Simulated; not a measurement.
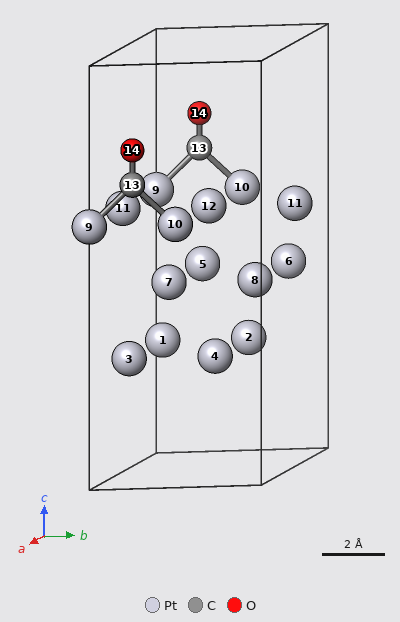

The structure as given in the input (ball-and-stick view of the cell of the calculation, with the vacuum cut short, seen slightly off an axis; atoms are numbered from 1 in the order of the input). An atom can appear more than once, as a periodic image.

# Geometry relaxation of Pt$_{12}$CO (part 1 of 3)

The run: geometry relaxation of Pt$_{12}$CO (slab, 14 atoms in the cell). Method and program: DFT PBE, scalar-relativistic, plane waves, PAW, PAW set soft_1, no spin polarisation.

The structure derives from an entry of the Crystallography Open Database. The input holds or restrains some coordinates. Forces given for the steps count only the free coordinates. Figures and captions count atoms from 1; the log counts them from 0 in places.

## The input
```yaml
crystal:
  lattice:
    - [5.6143281343, 0.0, 0.0]
    - [-2.8071640672, 4.8621507895, 0.0]
    - [0.0, 0.0, 21.2692653717]
  atoms:
    - { symbol: Pt, position: [0.3333333333, 0.1666666667, 0.1880647935] }
    - { symbol: Pt, position: [0.3333333333, 0.6666666667, 0.1880647935] }
    - { symbol: Pt, position: [0.8333333333, 0.1666666667, 0.1880647935] }
    - { symbol: Pt, position: [0.8333333333, 0.6666666667, 0.1880647935] }
    - { symbol: Pt, position: [0.1666666667, 0.3333333333, 0.2966582686] }
    - { symbol: Pt, position: [0.1666666667, 0.8333333333, 0.2966582686] }
    - { symbol: Pt, position: [0.6666666667, 0.3333333333, 0.2966582686] }
    - { symbol: Pt, position: [0.6666666667, 0.8333333333, 0.2966582686] }
    - { symbol: Pt, position: [0.0, 0.0, 0.4052450906] }
    - { symbol: Pt, position: [0.0, 0.5, 0.4052450906] }
    - { symbol: Pt, position: [0.5, 0.0, 0.4052450906] }
    - { symbol: Pt, position: [0.5, 0.5, 0.4052450906] }
    - { symbol: C, position: [0.0, 0.25, 0.469068736] }
    - { symbol: O, position: [0.0, 0.25, 0.5231373641] }
basis:
  ecutwfc: 420
kpoints:
  mp_grid: { grid: [6, 6, 1] }
hamiltonian:
  xc: pbe
  pseudopotentials: { kind: paw, paw: { folder: soft_1 } }
scf:
  occupations: { method: gaussian, width: 0.1 }
output:
  forces: true
  eigenvalues: true
relax:
  adjacent_minimum: "off"
  f_tol: 0.025
  max_steps: 16
  constraints:
    - { sites: [0, 1, 2, 3, 4, 5, 6, 7, 8, 9, 10, 11] }
    - { sites: [12, 13], fix: xy }
efield:
  axis: 3
  dipole_correction: true
  ramp_width: 0.04
```

Hardware: 4 threads of Arm Neoverse N1, 98 GiB of memory available, shared host.

Launch command:
```bash
dft run input.yaml --threads 4 --pin off --max-ram 12288MiB --backend cpu --events-out ev --progress --plain --runs-dir out
```

## The program's output
```
Engine: dft, aarch64-unknown-linux-gnu
Pseudopotentials: kind: paw
Pseudopotential: Pt, paw, valence charge 18, recommended cutoff 420 eV (normal), [file]
Pseudopotential: C, paw, valence charge 4, recommended cutoff 420 eV (normal), [file]
Pseudopotential: O, paw, valence charge 6, recommended cutoff 420 eV (normal), [file]
Functional definition: PBE
  parameter kappa = 0.804
  parameter beta = 0.06672455060314922
  exchange = pbe_x(kappa = kappa, mu = beta*pi^2/3)
  correlation = pbe_c(beta = beta)
Crystal: 14 atoms, lattice volume = 580.602 Å³
Basis set: ecut = 420 eV, 11351 PW (Γ), exchange–correlation on 80×80×288 points (8 copies of the dense FFT grid, shifted against one another)
Bands: 136, of which v1, the nominal top of the filled ones, is band 113 counted from 1 (112 counted from 0)
Symmetry: 2 space group operations
Space group: Cm (ITA 8), of the structure as read, at distance tolerance 8.3e-5 Å
k-points: 13 of 36 (time reversal used)
Non-local potential: Pt, projectors of the file, l = 0: 3, l = 1: 2, l = 2: 2, l = 3: 1
Non-local potential: C, projectors of the file, l = 0: 2, l = 1: 2, l = 2: 1
Non-local potential: O, projectors of the file, l = 0: 2, l = 1: 2, l = 2: 1
PAW form: soft (Blöchl's): semilocal exchange-correlation on the pseudo side does not see the compensation charge
PAW one-centre angular grid: Pt, 590 points (default); XC on 64 Gauss nodes
PAW one-centre angular grid: C, 110 points (default); XC on 64 Gauss nodes
PAW one-centre angular grid: O, 110 points (default); XC on 64 Gauss nodes
Initial density: superposition of atomic densities (neutral atoms: chi_scale 0, normalization atom)
Initial wavefunctions: pseudopotential atomic-orbital guess
Functional: x = pbe(κ = 0.804, μ = 0.2195149727645171), c = pbe(β = 0.06672455060314922)
SCF iter   1: F=—  HF=-151116.104322 eV  |F-HF|=—  |Δ(HF+E_count)|=         —  Δρ=6.64e-2  dr2=3.41e1  ethr=3.10e-3  p=0.000 e·Å  D=4.93e-6 V/Å  ΔV_dip=-0.00 eV  dr2_dipole=3.34e-1  V_vac-E_F(+/−)=4.81/4.81 eV  ⟨swp⟩=7.7  Hψ=7516  notcnv=0  defer=38
efield: sawtooth ramp at fractional position 0.8356 (placed from the atoms, in the widest stretch of the axis that holds none; the zero of the levels goes with the place), width 0.0400; the density the first Hamiltonian is built on has a dipole p = 0.000 e·Å; the dipole correction subtracts the counter field D = 4.93e-6 V/Å, which shifts the + side's vacuum level by -0.00 eV against the − side's; the planar-averaged density in the ramp window peaks in size at 9.4e-6 e/Å³
preconditioner: auto → LDOS  [metal: Δε(μ)=0.012 eV  Ē_g=7.492 eV  σ=0.100 eV  W_gap=0.06  n_scr=122 (ndim 8)  ℏωp=17.6 eV  f_vac=0.586  D(μ)=16.96/eV (n_scr^D=110)  β→1.0]
SCF iter   2: F=—  HF=-151123.438559 eV  |F-HF|=—  |Δ(HF+E_count)|=    7.33e0  Δρ=1.18e-1  dr2=1.96e2  ethr=3.10e-3  p=-0.472 e·Å  D=-1.47e-1 V/Å  ΔV_dip=3.13 eV  dr2_dipole=4.88e1  V_vac-E_F(+/−)=9.26/6.13 eV  ⟨swp⟩=4.1  Hψ=4730  notcnv=0  defer=164  recentre
SCF iter   3: F=—  HF=-151110.390743 eV  |F-HF|=—  |Δ(HF+E_count)|=    1.30e1  Δρ=2.54e-2  dr2=6.59e0  ethr=3.10e-3  p=0.001 e·Å  D=3.08e-4 V/Å  ΔV_dip=-0.01 eV  dr2_dipole=5.23e-1  V_vac-E_F(+/−)=5.54/5.55 eV  ⟨swp⟩=3.6  Hψ=4463  notcnv=0  defer=195
SCF iter   4: F=—  HF=-151109.613061 eV  |F-HF|=—  |Δ(HF+E_count)|=   7.78e-1  Δρ=7.52e-3  dr2=1.20e0  ethr=2.91e-3  p=-0.004 e·Å  D=-1.16e-3 V/Å  ΔV_dip=0.02 eV  dr2_dipole=2.52e-1  V_vac-E_F(+/−)=5.80/5.78 eV  ⟨swp⟩=2.5  Hψ=3010  notcnv=0  defer=169
SCF iter   5: F=—  HF=-151109.529351 eV  |F-HF|=—  |Δ(HF+E_count)|=   8.37e-2  Δρ=4.11e-3  dr2=4.72e-1  ethr=5.33e-4  p=-0.045 e·Å  D=-1.41e-2 V/Å  ΔV_dip=0.30 eV  dr2_dipole=6.49e-2  V_vac-E_F(+/−)=6.08/5.78 eV  ⟨swp⟩=1.5  Hψ=2014  notcnv=0  defer=175
SCF iter   6: F=—  HF=-151109.494030 eV  |F-HF|=—  |Δ(HF+E_count)|=   3.53e-2  Δρ=2.18e-3  dr2=1.09e-1  ethr=2.09e-4  p=-0.073 e·Å  D=-2.27e-2 V/Å  ΔV_dip=0.48 eV  dr2_dipole=7.50e-3  V_vac-E_F(+/−)=6.28/5.80 eV  ⟨swp⟩=1.7  Hψ=1942  notcnv=0  defer=175
SCF iter   7: F=—  HF=-151109.486735 eV  |F-HF|=—  |Δ(HF+E_count)|=   7.29e-3  Δρ=9.97e-4  dr2=2.23e-2  ethr=4.82e-5  p=-0.099 e·Å  D=-3.10e-2 V/Å  ΔV_dip=0.66 eV  dr2_dipole=7.82e-3  V_vac-E_F(+/−)=6.47/5.81 eV  ⟨swp⟩=2.0  Hψ=2460  notcnv=0  defer=176
SCF iter   8: F=—  HF=-151109.486647 eV  |F-HF|=—  |Δ(HF+E_count)|=   8.83e-5  Δρ=7.39e-4  dr2=1.44e-2  ethr=9.85e-6  p=-0.102 e·Å  D=-3.16e-2 V/Å  ΔV_dip=0.67 eV  dr2_dipole=6.26e-3  V_vac-E_F(+/−)=6.48/5.81 eV  ⟨swp⟩=1.7  Hψ=1979  notcnv=0  defer=176
SCF iter   9: F=—  HF=-151109.486346 eV  |F-HF|=—  |Δ(HF+E_count)|=   3.01e-4  Δρ=3.76e-4  dr2=3.99e-3  ethr=6.37e-6  p=-0.096 e·Å  D=-2.99e-2 V/Å  ΔV_dip=0.64 eV  dr2_dipole=1.54e-3  V_vac-E_F(+/−)=6.45/5.81 eV  ⟨swp⟩=1.8  Hψ=1774  notcnv=0  defer=176
SCF iter  10: F=—  HF=-151109.486012 eV  |F-HF|=—  |Δ(HF+E_count)|=   3.34e-4  Δρ=1.17e-4  dr2=1.40e-4  ethr=1.77e-6  p=-0.091 e·Å  D=-2.82e-2 V/Å  ΔV_dip=0.60 eV  dr2_dipole=2.96e-6  V_vac-E_F(+/−)=6.41/5.81 eV  ⟨swp⟩=2.0  Hψ=2421  notcnv=0  defer=176
SCF iter  11: F=—  HF=-151109.486011 eV  |F-HF|=—  |Δ(HF+E_count)|=   7.55e-7  Δρ=5.67e-5  dr2=3.53e-5  ethr=6.22e-8  p=-0.090 e·Å  D=-2.82e-2 V/Å  ΔV_dip=0.60 eV  dr2_dipole=1.56e-7  V_vac-E_F(+/−)=6.41/5.81 eV  ⟨swp⟩=2.5  Hψ=2458  notcnv=0  defer=176
SCF iter  12: F=-151109.486002 eV  HF=-151109.486011 eV  |F-HF|=8.79e-6  |Δ(HF+E_count)|=   6.27e-7  Δρ=3.21e-5  dr2=1.18e-5  ethr=6.91e-9  p=-0.091 e·Å  D=-2.82e-2 V/Å  ΔV_dip=0.60 eV  dr2_dipole=6.33e-8  V_vac-E_F(+/−)=6.41/5.81 eV  ⟨swp⟩=17.1  Hψ=8745  notcnv=0
SCF 1 converged in 12 iterations: F = -151109.486002 eV  dr2 = 1.18e-5
  greatest PAW one-centre occupation: 1.000 electrons in one spin orbital (limit 2), on the Pt atom at site 9 (counted from 0), in its partial waves of l = 0
relax step   1: F+E_penalty+E_count = -151109.48600190 eV  Δ(F+E_penalty+E_count) = +0.000e0 eV  max|allowed force component| = 3.112e0 eV/Å  Δτ_max = 0.0000 Å  (12 SCF iters, dr2 threshold 1.56e-5 eV, accepted)
Initial density: handed on by an earlier stage of this run
Initial wavefunctions: those handed on with the density
iter 1 solved again at ethr=5.29e-5 eV; its pass at ethr=3.10e-3 eV (dr2=1.20e-1 eV) is discarded
SCF iter   1: F=—  HF=-151109.661882 eV  |F-HF|=—  |Δ(HF+E_count)|=         —  Δρ=5.99e-3  dr2=1.20e-1  ethr=5.29e-5  p=-0.091 e·Å  D=-2.82e-2 V/Å  ΔV_dip=0.60 eV  dr2_dipole=1.94e-3  V_vac-E_F(+/−)=6.41/5.81 eV  ⟨swp⟩=2.1  Hψ=6370  notcnv=0  defer=168
efield: sawtooth ramp at fractional position 0.8356 (handed on by an earlier solve), width 0.0400; the density the first Hamiltonian is built on has a dipole p = -0.091 e·Å; the dipole correction subtracts the counter field D = -2.82e-2 V/Å, which shifts the + side's vacuum level by +0.60 eV against the − side's; the planar-averaged density in the ramp window peaks in size at 1.0e-5 e/Å³
preconditioner: auto → LDOS  [metal: Δε(μ)=0.014 eV  Ē_g=7.545 eV  σ=0.100 eV  W_gap=0.08  n_scr=122 (ndim 8)  ℏωp=17.6 eV  f_vac=0.589  D(μ)=26.68/eV (n_scr^D=252)  β→1.0]
SCF iter   2: F=—  HF=-151109.679784 eV  |F-HF|=—  |Δ(HF+E_count)|=   1.79e-2  Δρ=4.47e-3  dr2=1.92e-1  ethr=5.29e-5  p=-0.112 e·Å  D=-3.49e-2 V/Å  ΔV_dip=0.74 eV  dr2_dipole=1.31e-3  V_vac-E_F(+/−)=6.55/5.81 eV  ⟨swp⟩=3.0  Hψ=3056  notcnv=0  defer=168
SCF iter   3: F=—  HF=-151109.636646 eV  |F-HF|=—  |Δ(HF+E_count)|=   4.31e-2  Δρ=1.04e-3  dr2=6.93e-3  ethr=5.29e-5  p=-0.101 e·Å  D=-3.15e-2 V/Å  ΔV_dip=0.67 eV  dr2_dipole=1.54e-4  V_vac-E_F(+/−)=6.48/5.81 eV  ⟨swp⟩=3.0  Hψ=3030  notcnv=0  defer=171
SCF iter   4: F=—  HF=-151109.636096 eV  |F-HF|=—  |Δ(HF+E_count)|=   5.50e-4  Δρ=2.41e-4  dr2=5.38e-4  ethr=3.07e-6  p=-0.099 e·Å  D=-3.08e-2 V/Å  ΔV_dip=0.65 eV  dr2_dipole=3.06e-5  V_vac-E_F(+/−)=6.46/5.81 eV  ⟨swp⟩=3.0  Hψ=2577  notcnv=0  defer=171
SCF iter   5: F=—  HF=-151109.636051 eV  |F-HF|=—  |Δ(HF+E_count)|=   4.47e-5  Δρ=1.02e-4  dr2=1.41e-4  ethr=2.38e-7  p=-0.099 e·Å  D=-3.08e-2 V/Å  ΔV_dip=0.66 eV  dr2_dipole=8.78e-6  V_vac-E_F(+/−)=6.46/5.81 eV  ⟨swp⟩=2.0  Hψ=2434  notcnv=0  defer=171
SCF iter   6: F=-151109.635993 eV  HF=-151109.636049 eV  |F-HF|=5.65e-5  |Δ(HF+E_count)|=   2.15e-6  Δρ=6.53e-5  dr2=6.65e-5  ethr=4.42e-8  p=-0.099 e·Å  D=-3.08e-2 V/Å  ΔV_dip=0.65 eV  dr2_dipole=1.56e-6  V_vac-E_F(+/−)=6.46/5.81 eV  ⟨swp⟩=13.6  Hψ=8763  notcnv=0
SCF 2 converged in 6 iterations: F = -151109.635993 eV  dr2 = 6.65e-5
relax step   2: F+E_penalty+E_count = -151109.63599276 eV  Δ(F+E_penalty+E_count) = -1.500e-1 eV  max|allowed force component| = 6.238e-1 eV/Å  Δτ_max = 0.1041 Å  (6 SCF iters, dr2 threshold 1.00e-4 eV, accepted)
SCF iter   1: F=—  HF=-151109.653221 eV  |F-HF|=—  |Δ(HF+E_count)|=         —  Δρ=2.45e-3  dr2=1.98e-2  ethr=8.68e-5  p=-0.099 e·Å  D=-3.08e-2 V/Å  ΔV_dip=0.65 eV  dr2_dipole=1.30e-3  V_vac-E_F(+/−)=6.46/5.80 eV  ⟨swp⟩=3.3  Hψ=3341  notcnv=0  defer=164
efield: sawtooth ramp at fractional position 0.8356 (handed on by an earlier solve), width 0.0400; the density the first Hamiltonian is built on has a dipole p = -0.099 e·Å; the dipole correction subtracts the counter field D = -3.08e-2 V/Å, which shifts the + side's vacuum level by +0.65 eV against the − side's; the planar-averaged density in the ramp window peaks in size at 1.1e-5 e/Å³
preconditioner: auto → LDOS  [metal: Δε(μ)=0.012 eV  Ē_g=7.534 eV  σ=0.100 eV  W_gap=0.07  n_scr=122 (ndim 8)  ℏωp=17.6 eV  f_vac=0.588  D(μ)=26.71/eV (n_scr^D=252)  β→1.0]
SCF iter   2: F=—  HF=-151109.655970 eV  |F-HF|=—  |Δ(HF+E_count)|=   2.75e-3  Δρ=1.59e-3  dr2=2.94e-2  ethr=8.78e-6  p=-0.093 e·Å  D=-2.90e-2 V/Å  ΔV_dip=0.62 eV  dr2_dipole=1.05e-3  V_vac-E_F(+/−)=6.42/5.80 eV  ⟨swp⟩=3.0  Hψ=3035  notcnv=0  defer=167
SCF iter   3: F=—  HF=-151109.650666 eV  |F-HF|=—  |Δ(HF+E_count)|=   5.30e-3  Δρ=5.74e-4  dr2=2.93e-3  ethr=8.78e-6  p=-0.093 e·Å  D=-2.91e-2 V/Å  ΔV_dip=0.62 eV  dr2_dipole=1.61e-5  V_vac-E_F(+/−)=6.42/5.80 eV  ⟨swp⟩=3.0  Hψ=2552  notcnv=0  defer=167
SCF iter   4: F=—  HF=-151109.650104 eV  |F-HF|=—  |Δ(HF+E_count)|=   5.62e-4  Δρ=1.31e-4  dr2=1.57e-4  ethr=1.29e-6  p=-0.093 e·Å  D=-2.90e-2 V/Å  ΔV_dip=0.62 eV  dr2_dipole=4.94e-6  V_vac-E_F(+/−)=6.42/5.80 eV  ⟨swp⟩=2.4  Hψ=2516  notcnv=0  defer=167
SCF iter   5: F=—  HF=-151109.650085 eV  |F-HF|=—  |Δ(HF+E_count)|=   1.91e-5  Δρ=5.74e-5  dr2=4.29e-5  ethr=6.93e-8  p=-0.093 e·Å  D=-2.91e-2 V/Å  ΔV_dip=0.62 eV  dr2_dipole=3.82e-8  V_vac-E_F(+/−)=6.42/5.80 eV  ⟨swp⟩=2.4  Hψ=2583  notcnv=0  defer=167
SCF iter   6: F=-151109.650072 eV  HF=-151109.650086 eV  |F-HF|=1.39e-5  |Δ(HF+E_count)|=   9.51e-7  Δρ=3.59e-5  dr2=1.80e-5  ethr=1.08e-8  p=-0.093 e·Å  D=-2.91e-2 V/Å  ΔV_dip=0.62 eV  dr2_dipole=1.57e-11  V_vac-E_F(+/−)=6.42/5.80 eV  ⟨swp⟩=13.8  Hψ=7271  notcnv=0
SCF 3 converged in 6 iterations: F = -151109.650072 eV  dr2 = 1.80e-5
relax step   3: F+E_penalty+E_count = -151109.65007229 eV  Δ(F+E_penalty+E_count) = -1.408e-2 eV  max|allowed force component| = 3.141e-1 eV/Å  Δτ_max = 0.0373 Å  (6 SCF iters, dr2 threshold 2.43e-5 eV, accepted)
```

The PBE relaxation behind this (14 atoms in its input) took 4.3 min of wall time on 4 threads of Arm Neoverse N1. The machine was shared with other jobs. The program was a development build.
